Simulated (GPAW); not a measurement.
**AlN: convergence and level of theory in optics**

Settings are changed, step by step, from a base run on AlN. The cell comes from an older database entry, whose edges can differ from later determinations, mostly by under a per cent.

Calculated with GPAW 26.7.0; DFT, PBE, plane-wave PAW (GPAW data sets), scalar-relativistic, RPA, optical limit.

The database entry behind the starting cell differs from later determinations by our own check (inner coordinate u about 0.002 short), so it need not match the best structure at ambient conditions.

### Step 1. Set-up

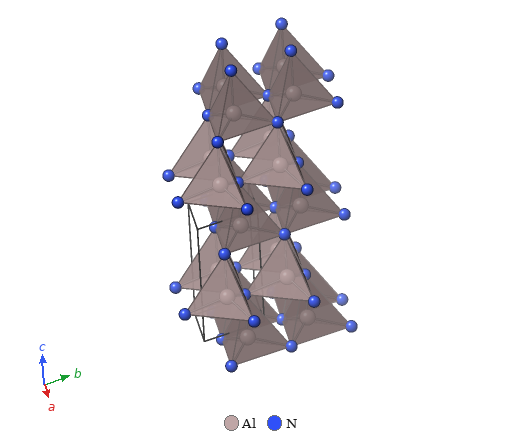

The cell as given, slightly off an axis (aluminium light grey, nitrogen blue). 2×2×2 cells are drawn. Some periodic images of atoms are drawn too.

### Step 2. Ground state

First the ground state: is it a metal or has it a gap?

This step: DFT, PBE, plane-wave PAW (GPAW data sets), scalar-relativistic, ground state (GPAW 26.7.0).

The input, gs.py:

```python
from ase import Atoms
from ase.dft.bandgap import bandgap
from gpaw import GPAW, PW, FermiDirac

atoms = Atoms(['Al', 'Al', 'N', 'N'],
              cell=[[3.113000000011, 0.000000000000, 0.000000000000],
                    [-1.556500000006, 2.695937081990, 0.000000000000],
                    [0.000000000000, 0.000000000000, 4.981000000000]],
              scaled_positions=[[0.666666666667, 0.333333333333, 0.500000000000],
                                [0.333333333333, 0.666666666667, 0.000000000000],
                                [0.666666666667, 0.333333333333, 0.880000000000],
                                [0.333333333333, 0.666666666667, 0.380000000000]],
              pbc=[True, True, True])
atoms.calc = GPAW(mode=PW(500), xc='PBE', kpts={'size': (8, 8, 5), 'gamma': True},
                  occupations=FermiDirac(0.05), maxiter=150, txt='gs.txt')
print('energy (eV)', atoms.get_potential_energy())
print('Fermi level (eV)', atoms.calc.get_fermi_level())
print('valence electrons', atoms.calc.get_number_of_electrons())
print('gap (eV)', bandgap(atoms.calc, output=None)[0])
print('direct gap (eV)', bandgap(atoms.calc, direct=True, output=None)[0])
atoms.calc.write('gs.gpw')
```

Run with:

```console
$ OMP_NUM_THREADS=1 python gs.py
```

Numbers of over 12 decimals in the logs are rounded to 6 here.

The log of the run:

```text
__  _  _
 | _ |_)|_||  |
 |__||  | ||/\| - 26.7.0

Versions:
  Python: 3.12.14
  ASE:    3.29.0
  Numpy:  2.5.5
  Scipy:  1.18.1
  Libxc:  7.0.0

Input parameters:
  mode=PW(ecut=500.0),
  kpts=MonkhorstPack(size=(8, 8, 5), gamma=True),
  maxiter=150,
  occupations=Occupations(name='fermi-dirac', width=0.05, fixmagmom=False),
  xc=XC(name='PBE')

Diagonalizing LCAO Hamiltonian
Converting LCAO to pw mode

           N

[...]
|          1 |        -6.970 |     2.000 |
|          2 |         0.162 |     2.000 |
[...]
|         12 |        17.302 |     0.000 |
|         13 |        19.295 |     0.000 |

Gap: 4.135 eV
Transition (v -> c):
  (s=0, k=0, n=7, [0.00, 0.00, 0.00]) -> (s=0, k=0, n=8, [0.00, 0.00, 0.00])
No difference between direct/indirect transitions

--- standard output ---
energy (eV) -28.521904
Fermi level (eV) 7.090323
valence electrons 16.0
gap (eV) 4.135038
direct gap (eV) 4.135038
[key lines of the parts left out:]
Converged in 8 steps
Free energy:     -28.521904
dipole moment: (0.000002, -0.000002, -6.805620)  # |e|*Ang
```

Wall time 9.9 s (1 thread of Arm Neoverse V2, shared host); peak memory 0.15 GiB.

This step gave:

- energy: -28.52 eV
- Fermi energy: 7.090 eV
- gap on the k-mesh: 4.135 eV
- direct gap on the mesh: 4.135 eV
- electrons: 16

There is a gap, 4.14 eV on this mesh (points off the mesh can give less), so no carriers' term is needed.

### Step 3. Bands for the response

The response needs many more empty bands than the density does.

This step: DFT, PBE, plane-wave PAW (GPAW data sets), scalar-relativistic, bands at fixed density (GPAW 26.7.0).

The input, nscf.py:

```python
from ase.dft.bandgap import bandgap
from gpaw import GPAW, FermiDirac

calc = GPAW('gs.gpw').fixed_density(kpts={'size': (12, 12, 7), 'gamma': True}, nbands=36, convergence={'bands': 30},
                                    occupations=FermiDirac(0.001), txt='nscf.txt')
print('gap (eV)', bandgap(calc, output=None)[0])
print('direct gap (eV)', bandgap(calc, direct=True, output=None)[0])
print('top band over the Fermi level (eV)', min(calc.get_eigenvalues(kpt=k)[29] for k in range(len(calc.get_ibz_k_points()))) - calc.get_fermi_level())
calc.write('full.gpw', mode='all')
```

Run with:

```console
$ OMP_NUM_THREADS=1 python nscf.py
```

The log of the run:

```text
Diagonalizing LCAO Hamiltonian
Converting LCAO to pw mode
convergence criteria:
- Maximum integral of absolute [eigenst]ate change: 4e-08 eV^2 / valence electron
maximum number of iterations: 150

SCF iterations
|iter     |      energy | eigst |  dens |
|iter:   1||             | +3.06 |       |
|iter:   2||             | +1.47 |       |
|iter:   3||             | +0.12 |       |
[...]
|iter:   9||             | -6.30 |       |
|iter:  10||             | -7.00 |       |
|iter:  11||             | -7.51c|       |
SCF steps: 11
  __  _  _
 | _ |_)|_||  |
 |__||  | ||/\| - 26.7.0

Versions:
  Python: 3.12.14
  ASE:    3.29.0
  Numpy:  2.5.5
  Scipy:  1.18.1
  Libxc:  7.0.0

Input parameters:
  mode=PW(ecut=500.0),
  convergence={'bands': 30},
  gpts=array([18, 18, 27]),
  kpts=MonkhorstPack(size=(12, 12, 7), gamma=True),
  maxiter=150,
  nbands=36,
  occupations=Occupations(name='fermi-dirac', width=0.001, fixmagmom=False),
  parallel={},
  xc=XC(name='PBE')

--- standard output ---
gap (eV) 4.135038
direct gap (eV) 4.135038
top band over the Fermi level (eV) 27.614881
```

Wall time 78 s (1 thread); peak memory 0.24 GiB.

### Step 4. Dielectric function, RPA

Transitions between filled and empty bands, summed over the zone, give the optical response, so mesh, band count and broadening shape it.

The induced potential is part of this response.

This step: DFT, PBE, plane-wave PAW (GPAW data sets), scalar-relativistic, RPA, optical limit (GPAW 26.7.0).

The input, df.py:

```python
from gpaw.response.df import DielectricFunction

df = DielectricFunction('full.gpw', frequencies={'type': 'nonlinear', 'domega0': 0.03, 'omega2': 8},
                        ecut=60,
                        eta=0.2,
                        nbands=30,
                        txt='df.txt')
for direction in ['x', 'z']:
    df.get_dielectric_function(xc='RPA', direction=direction, filename=f'df_{direction}.csv')
```

Run with:

```console
$ OMP_NUM_THREADS=1 python df.py
```

The log of the run:

```text
Using integrator: PointIntegrator
NonLinearFrequencyDescriptor(from 0.000 to 47.611 eV, 459 points)
Nonperiodic BCs:  [False False False]
Using integrator: PointIntegrator
NonLinearFrequencyDescriptor(from 0.000 to 47.611 eV, 459 points)
Nonperiodic BCs:  [False False False]

Calculating chi0 body with:
    Ground state adapter containing:
    Number of spins: 1
    Number of kpoints: 1008
    Number of irreducible kpoints: 112
    Number of completely occupied states: 8
    Number of partially occupied states: 8

    Linear response parametrization:
    q_c: [0.0, 0.0, 0.0]
[...]
Calculating chi0 optical extensions with:
    Ground state adapter containing:
    Number of spins: 1
    Number of kpoints: 1008
    Number of irreducible kpoints: 112
    Number of completely occupied states: 8
    Number of partially occupied states: 8

    Linear response parametrization:
    Number of frequency points: 459
    Planewave cutoff: 60.0
    Number of bands: 30
    Number of planewaves: 37
    Broadening (eta): 0.2
Integrating chi0 head and wings.

Symmetries of q_c:
    Direct symmetries (Uq -> q): 6
    Indirect symmetries (TUq -> q): 6
In total 12 allowed symmetries.

112 groups of equivalent kpoints. 88.888889% reduction.

Integral kind: spectral function wings
```

Elapsed: 9.8 s, on 1 thread; peak memory 0.23 GiB.

Numbers from this step:

| Item | Value |
| --- | --- |
| electronic dielectric constant ε∞, mean over x, y and z (by symmetry where fewer were run) | 4.350 |
| main peak of Im epsilon, first axis | 7.933 eV |

The Im ε has structure finer than the step of the table below, so its rows give means over 1 eV, whole bins alone (the curve runs from 0 to 21.9 eV). Peaks (eV: height): E ∥ x 7.9: 7.66; E ∥ z 6.8: 8.01, 9.7: 5.18, 11.9: 4.69.

Values under the direct gap are tails of Lorentzian lines. Im ε against photon energy; means over each step:

```csv
photon energy (eV),E ∥ x,E ∥ z
1,0.0193,0.0225
2,0.0441,0.0519
3,0.0872,0.106
4,0.263,0.368
5,1.01,1.22
6,2.62,4.06
7,5.73,7.55
8,6.81,5.14
9,4.92,4.05
10,3.68,4.57
11,3.72,3.44
12,3.93,4.33
13,3.97,3.87
14,3.26,2.78
15,2.40,2.24
16,1.58,1.63
17,1.21,1.17
18,0.725,0.668
19,0.533,0.555
20,0.442,0.468
21,0.360,0.443
```

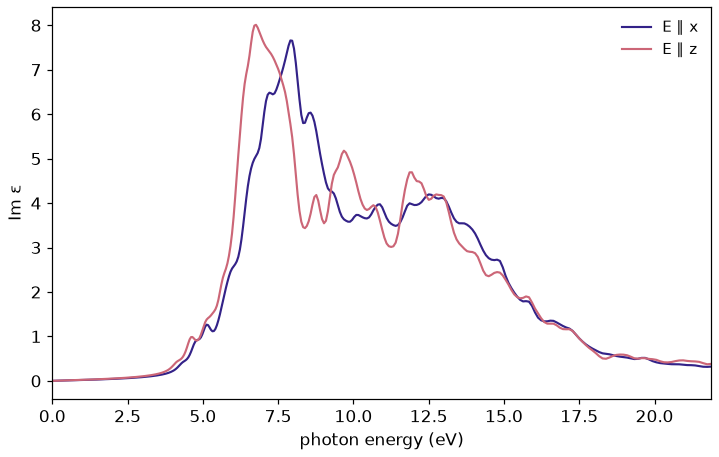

Im ε, plotted against photon energy.

### Step 5. ALDA kernel

ALDA on top of RPA lets exchange and correlation respond too.

This step: DFT, PBE, plane-wave PAW (GPAW data sets), scalar-relativistic, linear-response TDDFT with the ALDA kernel, optical limit (GPAW 26.7.0).

Changes to df.py since step 4:

```diff
@@ -8,2 +8,2 @@
 for direction in ['x', 'z']:
-    df.get_dielectric_function(xc='RPA', direction=direction, filename=f'df_{direction}.csv')
+    df.get_dielectric_function(xc='ALDA', direction=direction, filename=f'df_{direction}.csv')
```

Run with:

```console
$ OMP_NUM_THREADS=1 python df.py
```

The log of the run:

```text
Using integrator: PointIntegrator
NonLinearFrequencyDescriptor(from 0.000 to 47.611 eV, 459 points)
Nonperiodic BCs:  [False False False]
Using integrator: PointIntegrator
NonLinearFrequencyDescriptor(from 0.000 to 47.611 eV, 459 points)
Nonperiodic BCs:  [False False False]

Calculating chi0 body with:
    Ground state adapter containing:
    Number of spins: 1
    Number of kpoints: 1008
    Number of irreducible kpoints: 112
    Number of completely occupied states: 8
    Number of partially occupied states: 8

    Linear response parametrization:
    q_c: [0.0, 0.0, 0.0]
[...]
Calculating chi0 optical extensions with:
    Ground state adapter containing:
    Number of spins: 1
    Number of kpoints: 1008
    Number of irreducible kpoints: 112
    Number of completely occupied states: 8
    Number of partially occupied states: 8

    Linear response parametrization:
    Number of frequency points: 459
    Planewave cutoff: 60.0
    Number of bands: 30
    Number of planewaves: 37
    Broadening (eta): 0.2
Integrating chi0 head and wings.

Symmetries of q_c:
    Direct symmetries (Uq -> q): 6
    Indirect symmetries (TUq -> q): 6
In total 12 allowed symmetries.

112 groups of equivalent kpoints. 88.888889% reduction.

Integral kind: spectral function wings
```

Elapsed: 12 s, on 1 thread; peak memory 0.41 GiB.

This step gave:

```
electronic dielectric constant ε∞, mean over x, y and z (by symmetry where fewer were run) : 4.457
main peak of Im epsilon, first axis                                                        : 7.917 eV
```

The runs together, line E ∥ x. Im ε, E ∥ x against photon energy; read off at these points:

```csv
photon energy (eV),base run,ALDA kernel
0.0,0,0
2.0,0.0435,0.0452
4.0,0.221,0.228
6.0,2.56,2.66
8.0,7.55,7.71
10.0,3.66,3.81
12.0,3.96,4.29
12.5,4.19,4.46
14.0,3.36,3.33
16.0,1.59,1.48
18.0,0.704,0.654
20.0,0.430,0.408
```

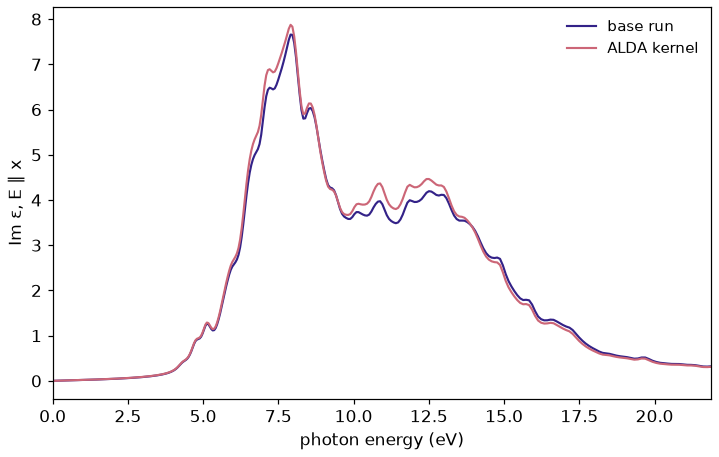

Im ε, E ∥ x, plotted against photon energy.

ε∞ goes from 4.35 to 4.46 and the main peak goes from 7.93 to 7.92 eV, at about the same cost with the bands' step included (this step alone took 12 s, against 9.8 s).

### Step 6. Outcome

- electronic dielectric constant ε∞, mean over x, y and z (by symmetry where fewer were run) (RPA): 4.35
- main peak of Im epsilon, first axis: 7.93 eV

What this shows: ε∞ moves in “ALDA kernel” (+2 %). On the mesh the gap is 4.14 eV and the least direct gap 4.14 eV. In the base spectrum excitons and phonon-assisted transitions are missing; PBE gaps are as a rule too small, which pulls the onset down and ε∞ up. The sum runs over mesh points, so small or evenly spaced maxima can still be ripples of the mesh. Besides steps told in other documents, this task had 1 run with a known fault of program or setting; those not told in a step above aren't shown.

[Machine, clock and banner lines and Python warnings are left out of the logs.]

[Logs are printed without paths, hosts, clocks, repeated set-up lines and the standing remarks that a program may print on its own settings, such as how far it seeks lower states.]

[Hosts, paths, dates, database ids (printed as entryN), source tags and the programs' standing remarks are cut or masked in the printed files.]
